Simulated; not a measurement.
# Bi_Ga (0) in a 72-atom cell of GaN (P6_3mc)

Aim: the structure, spin and electronic states of Bi_Ga in GaN (P6_3mc) with charge 0. The model is a cell of 72 host atoms with 1 Ga taken out and 1 Bi put in.

Program: an electronic-structure code. Level of theory: plane-wave PAW DFT, r2SCAN; relaxation and single points of a defect supercell. Results are calculated unless marked as measured.

### Step 1. The starting structure

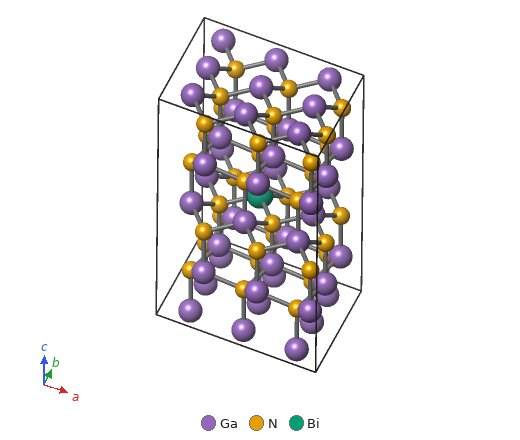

Start, viewed slightly off an axis; gallium purple, nitrogen orange, bismuth teal. Some periodic images of atoms are drawn too.

The cell holds 72 atoms: 35 Ga, 36 N and 1 Bi. Its edges and angles: a = 9.550 Å, b = 9.550 Å, c = 10.368 Å, α = 90.0°, β = 90.0°, γ = 120.0°. It derives from GaN (space group P6_3mc). Nearest the centre at fractional (0.444, 0.556, 0.500): Bi34 at 0.00 Å, N11 at 1.95 Å, N43 at 1.95 Å, N35 at 1.95 Å, N40 at 1.95 Å, Ga9 at 3.18 Å, Ga13 at 3.18 Å, Ga41 at 3.18 Å.

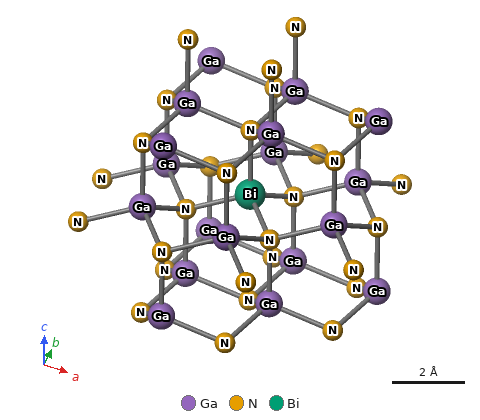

The atoms within 5 Å of the centre.

Structure file:

```xyz
72
Lattice="9.5498 0.0000 0.0000 -4.7749 8.2704 0.0000 0.0000 0.0000 10.3677" Properties=species:S:1:pos:R:3 pbc="T T T"
Ga    1.5916    0.9189    2.5873
Ga    0.0000    1.8379    5.1792
N     1.5916    0.9189    4.5405
N     0.0000    1.8379    1.9486
Ga    1.5916    0.9189    7.7711
Ga    0.0000    1.8379   10.3630
N     1.5916    0.9189    9.7243
N     0.0000    1.8379    7.1324
Ga    0.0000    3.6757    2.5873
Ga   -1.5916    4.5947    5.1792
N     0.0000    3.6757    4.5405
N    -1.5916    4.5947    1.9486
Ga    0.0000    3.6757    7.7711
Ga   -1.5916    4.5947   10.3630
N     0.0000    3.6757    9.7243
N    -1.5916    4.5947    7.1324
Ga   -1.5916    6.4325    2.5873
Ga   -3.1833    7.3515    5.1792
N    -1.5916    6.4325    4.5405
N    -3.1833    7.3515    1.9486
Ga   -1.5916    6.4325    7.7711
Ga   -3.1833    7.3515   10.3630
N    -1.5916    6.4325    9.7243
N    -3.1833    7.3515    7.1324
Ga    4.7749    0.9189    2.5873
Ga    3.1833    1.8379    5.1792
N     4.7749    0.9189    4.5405
N     3.1833    1.8379    1.9486
Ga    4.7749    0.9189    7.7711
Ga    3.1833    1.8379   10.3630
N     4.7749    0.9189    9.7243
N     3.1833    1.8379    7.1324
Ga    3.1833    3.6757    2.5873
Bi    1.5916    4.5947    5.1792
N     3.1833    3.6757    4.5405
N     1.5916    4.5947    1.9486
Ga    3.1833    3.6757    7.7711
Ga    1.5916    4.5947   10.3630
N     3.1833    3.6757    9.7243
N     1.5916    4.5947    7.1324
Ga    1.5916    6.4325    2.5873
Ga    0.0000    7.3515    5.1792
N     1.5916    6.4325    4.5405
N     0.0000    7.3515    1.9486
Ga    1.5916    6.4325    7.7711
Ga    0.0000    7.3515   10.3630
N     1.5916    6.4325    9.7243
N     0.0000    7.3515    7.1324
Ga    7.9582    0.9189    2.5873
Ga    6.3665    1.8379    5.1792
N     7.9582    0.9189    4.5405
N     6.3665    1.8379    1.9486
Ga    7.9582    0.9189    7.7711
Ga    6.3665    1.8379   10.3630
N     7.9582    0.9189    9.7243
N     6.3665    1.8379    7.1324
Ga    6.3665    3.6757    2.5873
Ga    4.7749    4.5947    5.1792
N     6.3665    3.6757    4.5405
N     4.7749    4.5947    1.9486
Ga    6.3665    3.6757    7.7711
Ga    4.7749    4.5947   10.3630
N     6.3665    3.6757    9.7243
N     4.7749    4.5947    7.1324
Ga    4.7749    6.4325    2.5873
Ga    3.1833    7.3515    5.1792
N     4.7749    6.4325    4.5405
N     3.1833    7.3515    1.9486
Ga    4.7749    6.4325    7.7711
Ga    3.1833    7.3515   10.3630
N     4.7749    6.4325    9.7243
N     3.1833    7.3515    7.1324
```

Known beforehand: the electronic dielectric constant, (5.83, 5.83, 6.02), and the static one, (10.10, 10.10, 11.19), computed on the host (DFPT, PBEsol, on the r2SCAN cell), and a cell off the functional's own equilibrium shifts the ionic part.

The cell's shortest repeat is 9.5 Å.

### Step 2. Geometry, r2SCAN

Random displacements of about 0.05 Å break the site symmetry at the start, so that the relaxation can reach a distorted minimum if there is one. Forces are taken at one point at (¼, ¼, ¼).

q0.relax/input.yaml

```yaml
crystal:
  lattice:
    - [3.18327254, 0.0, 0.0]
    - [-1.59163627, 2.75679489, 0.0]
    - [0.0, 0.0, 5.18383161]
  atoms:
    - { symbol: Ga, position: [0.66666667, 0.33333333, 0.49910624] }
    - { symbol: Ga, position: [0.33333333, 0.66666667, 0.99910624] }
    - { symbol: "N", position: [0.66666667, 0.33333333, 0.87589376] }
    - { symbol: "N", position: [0.33333333, 0.66666667, 0.37589376] }
  supercell: [3, 3, 2]
  defects: [{ substitution: { at: 33, symbol: Bi } }]
basis:
  ecutwfc: 500
  xc_grid: 2
hamiltonian:
  xc: r2scan
  pseudopotentials: { kind: paw, paw: { folder: soft_1 } }
kpoints:
  mp_grid: { grid: [1, 1, 1], shift: [0.25, 0.25, 0.25] }
scf:
  occupations: { method: fixed }
  max_iter: 60
output:
  forces: true
  charged_corrections: { epsilon: [5.83, 5.83, 6.02], static_epsilon: [10.1, 10.1, 11.19] }
relax:
  f_tol: 0.02
  max_steps: 80
  random_displacement: { amplitude: 0.05, seed: 2476 }
checkpoint:
  write: "../q0.relax.run"
  compress: false
  write_wavefunctions: true
  write_every: 100000
```

Launch:

```sh
> dft run input.yaml --threads 8 --pin off --max-ram 15073MiB --backend cpu --events-out ev --progress --plain --runs-dir out
```

Numbers of over 12 decimals in the logs are rounded to 6 here.

The program printed:

```text
[... repeated set-up lines and file paths are left out, and long positions are rounded to six places ...]
Engine: dft, aarch64-unknown-linux-gnu
Pseudopotentials: kind: paw
Pseudopotential: Ga, paw, valence charge 13, recommended cutoff 500 eV (meta_gga), soft_1/Ga.paw
Pseudopotential: N, paw, valence charge 5, recommended cutoff 500 eV (meta_gga), soft_1/N.paw
Pseudopotential: Bi, paw, valence charge 15, recommended cutoff 500 eV (meta_gga), soft_1/Bi.paw
Functional definition: r2SCAN
  parameter k0 = 0.174
  parameter k1 = 0.065
  parameter a1 = 4.9479
  exchange = r2scan_x(k0 = k0, k1 = k1, a1 = a1)
  correlation = r2scan_c
Crystal: 72 atoms, lattice volume = 818.845 Å³
Basis set: ecut = 500 eV, 20899 PW (Γ), exchange–correlation on 144×144×160 points (8 copies of the dense FFT grid, shifted against one another)
Bands: 397, of which v1, the nominal top of the filled ones, is band 325 counted from 1 (324 counted from 0)
Symmetry: 1 space group operations
k-points: 1
Non-local potential: Ga, projectors of the file, l = 0: 2, l = 1: 2, l = 2: 3, l = 3: 1
Non-local potential: N, projectors of the file, l = 0: 2, l = 1: 2, l = 2: 1
Non-local potential: Bi, projectors of the file, l = 0: 2, l = 1: 2, l = 2: 2, l = 3: 1
PAW form: soft (Blöchl's): semilocal exchange-correlation on the pseudo side does not see the compensation charge
PAW frozen core: Ga, regenerated for the run's functional (the file was generated under x = pbe(κ = 0.804, μ = 0.219515), c = pbe(β = 0.066725))
PAW frozen core: N, regenerated for the run's functional (the file was generated under x = pbe(κ = 0.804, μ = 0.219515), c = pbe(β = 0.066725))
PAW frozen core: Bi, regenerated for the run's functional (the file was generated under x = pbe(κ = 0.804, μ = 0.219515), c = pbe(β = 0.066725))
PAW one-centre angular grid: Ga, 590 points (default); XC on 160 Gauss nodes
PAW one-centre angular grid: N, 302 points (default); XC on 160 Gauss nodes
PAW one-centre angular grid: Bi, 590 points (default); XC on 160 Gauss nodes
Initial density: superposition of atomic densities (chi_scale 0.1, normalization cell, long waves kept (reshape's long-wave potential 0.06 eV rms))
Initial wavefunctions: pseudopotential atomic-orbital guess
Functional: x = r2scan, c = r2scan; τ floored in thin density (d = 2e-4 eV/Å³)
SCF iter   1: F=—  HF=-158981.881401 eV  |F-HF|=—  |Δ(HF+E_count)|=         —  Δρ=1.16e-1  dr2=9.26e1  dr2_τ=1.07e1  ethr=3.10e-3  ⟨swp⟩=5.0  Hψ=1354  notcnv=0  defer=68
preconditioner: auto → Resta (q_TF=auto, 2.625 Å⁻¹)  ε∞=4.4  [insulator: Δε(μ)=0.700 eV  Ē_g=18.002 eV  n_scr=236 (ndim 8)  ℏωp=33.1 eV  f_vac=0.000  ε∞_Penn≈4.4]
SCF iter   2: F=—  HF=-158962.361266 eV  |F-HF|=—  |Δ(HF+E_count)|=    1.95e1  Δρ=5.13e-2  dr2=1.22e1  dr2_τ=1.39e0  ethr=3.10e-3  ⟨swp⟩=3.0  Hψ=762  notcnv=0  defer=69
SCF iter   3: F=—  HF=-158963.666547 eV  |F-HF|=—  |Δ(HF+E_count)|=    1.31e0  Δρ=1.83e-2  dr2=2.10e0  dr2_τ=1.42e-1  ethr=1.88e-3  ⟨swp⟩=2.0  Hψ=443  notcnv=0  defer=68
SCF iter   4: F=—  HF=-158963.596056 eV  |F-HF|=—  |Δ(HF+E_count)|=   7.05e-2  Δρ=5.30e-3  dr2=2.75e-1  dr2_τ=3.33e-2  ethr=3.23e-4  ⟨swp⟩=3.0  Hψ=440  notcnv=0  defer=70
SCF iter   5: F=—  HF=-158963.589392 eV  |F-HF|=—  |Δ(HF+E_count)|=   6.66e-3  Δρ=2.53e-3  dr2=3.61e-2  dr2_τ=3.41e-3  ethr=4.24e-5  ⟨swp⟩=3.0  Hψ=757  notcnv=0  defer=70
SCF iter   6: F=—  HF=-158963.599628 eV  |F-HF|=—  |Δ(HF+E_count)|=   1.02e-2  Δρ=6.04e-4  dr2=3.10e-3  dr2_τ=1.12e-4  ethr=5.55e-6  ⟨swp⟩=2.0  Hψ=652  notcnv=0  defer=70
SCF iter   7: F=—  HF=-158963.600338 eV  |F-HF|=—  |Δ(HF+E_count)|=   7.10e-4  Δρ=1.93e-4  dr2=3.24e-4  dr2_τ=3.14e-5  ethr=4.76e-7  ⟨swp⟩=2.0  Hψ=652  notcnv=0  defer=70
SCF iter   8: F=—  HF=-158963.600269 eV  |F-HF|=—  |Δ(HF+E_count)|=   6.99e-5  Δρ=5.09e-5  dr2=1.42e-5  dr2_τ=5.08e-7  ethr=4.99e-8  ⟨swp⟩=2.0  Hψ=650  notcnv=0  defer=70
SCF iter   9: F=-158963.600270 eV  HF=-158963.600277 eV  |F-HF|=7.20e-6  |Δ(HF+E_count)|=   8.30e-6  Δρ=2.65e-5  dr2=5.11e-6  dr2_τ=5.51e-7  ethr=1.54e-9  ⟨swp⟩=4.0  Hψ=1335  notcnv=0
SCF 1 converged in 9 iterations: F = -158963.600270 eV  dr2 = 5.11e-6
  greatest PAW one-centre occupation: 0.994 electrons in one spin orbital (limit 2), on the Ga atom at site 48 (counted from 0), in its partial waves of l = 2
relax step   1: F+E_penalty+E_count = -158963.60026961 eV  Δ(F+E_penalty+E_count) = +0.000e0 eV  max|allowed force component| = 8.498e0 eV/Å  Δτ_max = 0.0000 Å  (9 SCF iters, dr2 threshold 1.00e-5 eV, accepted)
[... the SCF cycles and remarks between the steps are left out from here to the last step ...]
relax step   2: F+E_penalty+E_count = -158968.07683493 eV  Δ(F+E_penalty+E_count) = -4.477e0 eV  max|allowed force component| = 3.373e0 eV/Å  Δτ_max = 0.1949 Å  (7 SCF iters, dr2 threshold 1.00e-4 eV, accepted)
relax step   3: F+E_penalty+E_count = -158969.34401088 eV  Δ(F+E_penalty+E_count) = -1.267e0 eV  max|allowed force component| = 5.541e-1 eV/Å  Δτ_max = 0.2000 Å  (6 SCF iters, dr2 threshold 1.00e-4 eV, accepted)
relax step   4: F+E_penalty+E_count = -158969.38668258 eV  Δ(F+E_penalty+E_count) = -4.267e-2 eV  max|allowed force component| = 2.611e-1 eV/Å  Δτ_max = 0.0543 Å  (6 SCF iters, dr2 threshold 1.92e-5 eV, accepted)
relax step   5: F+E_penalty+E_count = -158969.39228577 eV  Δ(F+E_penalty+E_count) = -5.603e-3 eV  max|allowed force component| = 9.408e-2 eV/Å  Δτ_max = 0.0410 Å  (6 SCF iters, dr2 threshold 4.26e-6 eV, accepted)
relax step   6: F+E_penalty+E_count = -158969.39568391 eV  Δ(F+E_penalty+E_count) = -3.398e-3 eV  max|allowed force component| = 6.933e-2 eV/Å  Δτ_max = 0.0247 Å  (6 SCF iters, dr2 threshold 1.15e-6 eV, accepted)
relax step   7: F+E_penalty+E_count = -158969.39636262 eV  Δ(F+E_penalty+E_count) = -6.787e-4 eV  max|allowed force component| = 8.356e-3 eV/Å  Δτ_max = 0.0036 Å  (5 SCF iters, dr2 threshold 6.24e-7 eV, accepted)
iter 1 solved again at ethr=5.72e-11 eV; its pass at ethr=3.10e-3 eV (dr2=3.72e-7 eV) is discarded
SCF iter   1: F=—  HF=-158969.396363 eV  |F-HF|=—  |Δ(HF+E_count)|=         —  Δρ=6.47e-6  dr2=3.72e-7  dr2_τ=2.11e-8  ethr=5.72e-11  ⟨swp⟩=1.0  Hψ=1008  notcnv=0  defer=64
SCF iter   2: F=—  HF=-158969.396363 eV  |F-HF|=—  |Δ(HF+E_count)|=  5.24e-10  Δρ=3.57e-6  dr2=1.31e-7  dr2_τ=4.08e-9  ethr=5.72e-11  ⟨swp⟩=2.0  Hψ=621  notcnv=0  defer=64
SCF iter   3: F=-158969.396363 eV  HF=-158969.396363 eV  |F-HF|=9.11e-9  |Δ(HF+E_count)|=   2.76e-8  Δρ=1.71e-6  dr2=2.59e-8  dr2_τ=3.34e-9  ethr=1.54e-11  ⟨swp⟩=3.0  Hψ=1051  notcnv=0
SCF 8 converged in 3 iterations: F = -158969.396363 eV  dr2 = 2.59e-8
relax step   8: F+E_penalty+E_count = -158969.39636270 eV  Δ(F+E_penalty+E_count) = -7.980e-8 eV  max|allowed force component| = 8.363e-3 eV/Å  Δτ_max = 0.0000 Å  (3 SCF iters, accepted)
NSCF: frozen V_eff on 1 k-points
the band table was solved once a step of the walk had ended and its energy, with any forces and stress, was formed, with the checks that follow a solve (1507 applications of the Hamiltonian). They found nothing against the state; [...]
iter 1 solved again at ethr=4.02e-12 eV; its pass at ethr=3.10e-3 eV (dr2=2.62e-8 eV) is discarded
SCF iter   1: F=—  HF=-158969.396363 eV  |F-HF|=—  |Δ(HF+E_count)|=         —  Δρ=1.71e-6  dr2=2.60e-8  dr2_τ=3.34e-9  ethr=4.02e-12  ⟨swp⟩=3.0  Hψ=1431  notcnv=0
SCF iter   2: F=-158969.396363 eV  HF=-158969.396363 eV  |F-HF|=1.02e-9  |Δ(HF+E_count)|=  8.44e-10  Δρ=7.96e-7  dr2=6.54e-9  dr2_τ=4.86e-10  ethr=3.99e-12  ⟨swp⟩=3.0  Hψ=1040  notcnv=0
SCF 9 converged in 2 iterations: F = -158969.396363 eV  dr2 = 6.54e-9
NSCF: frozen V_eff on 1 k-points
the band table was solved once a step of the walk had ended and its energy, with any forces and stress, was formed, with the checks that follow a solve (1108 applications of the Hamiltonian). They found nothing against the state; [...]
SCF converged after 2 iterations
Free energy (F): -158969.396363 eV
Harris-Foulkes:  -158969.396363 eV  (|F-HF|=1.02e-9)
Internal energy: -158969.396363 eV  (E = F + TS)
E sigma→0 (E₀):  -158969.396363 eV
Fermi energy:    11.298776 eV
--- Per-component energies (eV) ---
  E_band       = -442.651019
  E_kinetic    = 8820.623642
  E_local      = -50626.985551  (includes V_loc(G=0)·N_el)
  E_nonlocal   = -1408.559593
  E_hartree    = 31889.402714
  E_xc         = -4265.296701
  E_vxc        = -5140.106354  (∫ρ·V_xc dr)
  E_paw        = -85767.604606  (= ΣΔE_a)
  E_vpaw       = -16148.030143  (= ΣTr[D̂ρ^β])
  E_aug_tail   = 0.001010  (compensation charges beyond the density's cutoff)
  E_vtau       = 281.600274  (kinetic-family band-sum trace: ∫τ·v_τ [+ j·A + Jᵃ·Aᵃ] dr)
  E_ewald      = -57587.931020
  E_core_change = -23.046258  (= ΣΔE_core)
  E_smearing   = -0.000000  (= −TS)
  E_closure    = -0.000000  (closes the sum)
  Σ components = -158969.396363   (vs F -158969.396363, Δ=0.00e0)
--- Forces (eV/Å), atoms counted from 1 ---
  atom   1  Ga    -0.00037334     0.00115771     0.00123742
  atom   2  Ga     0.00029895     0.00337258     0.00169249
  [... 6 atoms left out ...]
  atom   9  Ga    -0.00359222    -0.00233015     0.00122726
  [... 1 atom left out ...]
  atom  11  N     -0.00020373     0.00192143    -0.00030193
  [... 1 atom left out ...]
  atom  13  Ga     0.00525179     0.00242844    -0.00273457
  [... 19 atoms left out ...]
  atom  33  Ga     0.00459533    -0.00204497     0.00186434
  atom  34  Bi    -0.00036811    -0.00013702    -0.00077649
  atom  35  N      0.00033352    -0.00054675    -0.00126468
  [... 4 atoms left out ...]
  atom  40  N     -0.00012977    -0.00108389    -0.00440876
  atom  41  Ga    -0.00017971     0.00526575     0.00172370
  [... 1 atom left out ...]
  atom  43  N     -0.00142978     0.00046458    -0.00121934
  [... 1 atom left out ...]
  atom  45  Ga    -0.00005639    -0.00498703    -0.00250534
  [... 27 atoms left out ...]
  max |Σ_I F_I| component: 2.68e-3 eV/Å
--- Band table (eV) ---
  k-point 0: bands = ["-12.6885", "-12.6856", "-12.6400", "-12.5932", [... 389 left out ...] "18.9874", "19.0386", "19.0923", "19.2003"]
--- Relaxed structure (8 steps of the walk, 8 accepted, 0 SCFs on fresh bases) ---
  F+E_penalty+E_count = -158969.39636270 eV   max|allowed force component| = 8.363e-3 eV/Å
  atoms:
    - { symbol: Ga, position: [0.222595, 0.109917, 0.249022] }
    - { symbol: Ga, position: [0.107219, 0.218465, 0.498758] }
    [... 6 atoms left out ...]
    - { symbol: Ga, position: [0.218028, 0.441404, 0.240855] }
    [... 1 atom left out ...]
    - { symbol: N, position: [0.192591, 0.429501, 0.424637] }
    [... 1 atom left out ...]
    - { symbol: Ga, position: [0.217778, 0.441485, 0.758779] }
    [... 19 atoms left out ...]
    - { symbol: Ga, position: [0.558742, 0.441168, 0.240595] }
    - { symbol: Bi, position: [0.444628, 0.554609, 0.504101] }
    - { symbol: N, position: [0.570804, 0.429135, 0.424278] }
    [... 4 atoms left out ...]
    - { symbol: N, position: [0.444753, 0.555289, 0.729219] }
    - { symbol: Ga, position: [0.558419, 0.781728, 0.240930] }
    [... 1 atom left out ...]
    - { symbol: N, position: [0.570042, 0.806623, 0.424840] }
    [... 1 atom left out ...]
    - { symbol: Ga, position: [0.558471, 0.782222, 0.758805] }
    [... 27 atoms left out ...]
```

Elapsed: 1.9 min, on 8 threads of Arm Neoverse V2, shared host; peak memory 2.9 GiB.

Step by step:

```
step  energy less that of the first step (eV)  largest force component (eV/Å)
   1                                   0.0000                          8.4985
   2                                  -4.4766                          3.3730
   3                                  -5.7437                          0.5541
   4                                  -5.7864                          0.2611
   5                                  -5.7920                          0.0941
   6                                  -5.7954                          0.0693
   7                                  -5.7961                          0.0084
   8                                  -5.7961                          0.0084
```

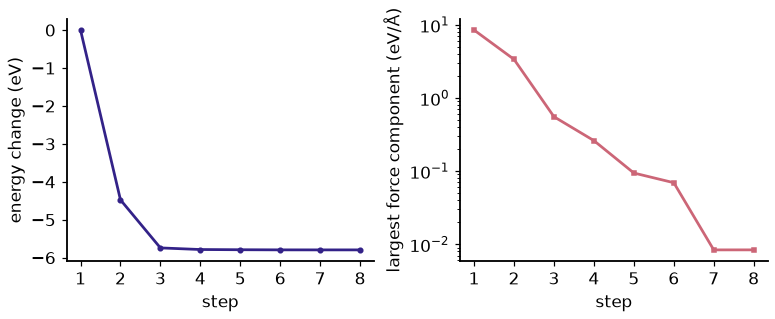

Energy and largest force along the relaxation.

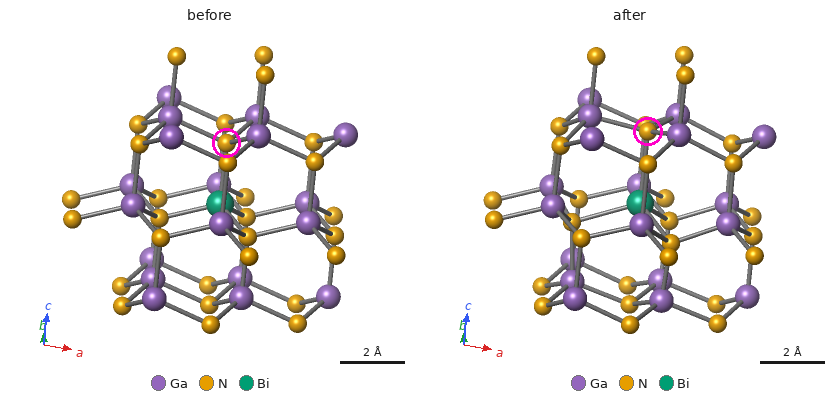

Before and after: the atoms that start within 5 Å of the centre. N40, which moves most, is ringed if it is among them.

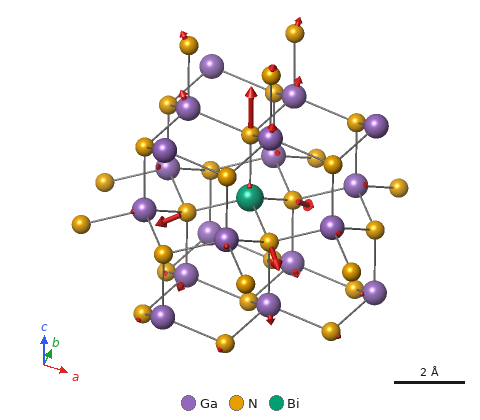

Displacements in the relaxation from the typed sites near the centre, exaggerated, the mean shift taken out; the longest in the cell stands for 0.43 Å.

The atoms that moved most (Å, from the sites as typed, ahead of the random displacement, the mean shift of all atoms taken out):

```
atom      dx      dy      dz  length
 N40  -0.002   0.002   0.431   0.431
 N11  -0.218  -0.119  -0.134   0.282
 N35   0.213  -0.122  -0.138   0.282
 N43  -0.005   0.243  -0.132   0.277
Ga45   0.001   0.041   0.099   0.108
Ga13  -0.034  -0.020   0.099   0.107
Ga37   0.034  -0.019   0.095   0.103
Ga33   0.040  -0.023  -0.089   0.101
```

The largest force component ends at 0.0084 eV/Å, within the tolerance of 0.02 eV/Å. The energy fell by 5.80 eV, counted from the randomly displaced start.

Neighbours of Bi34 at the end:

```csv
atom,distance (Å)
N35,2.240
N43,2.240
N11,2.241
N40,2.334
Ga2,3.217
Ga26,3.219
Ga58,3.221
Ga66,3.221
Ga10,3.228
Ga42,3.229
Ga37,3.235
Ga13,3.239
Ga45,3.243
N36,3.275
```

(Continued in part 2 of 2.)

[Logs are printed without paths, hosts, clocks, repeated set-up lines and the standing remarks that a program may print on its own settings, such as how far it seeks lower states.]

[Hosts, paths, dates, database ids (printed as entryN), source tags and the programs' standing remarks are cut or masked in the printed files.]

[A defect's name tells the site on which it was built; relaxed atoms can leave that site.]

[For some hosts the program warned that the k-mesh of the response run may be too coarse for force constants and the static dielectric constant; such warnings are not shown here.]
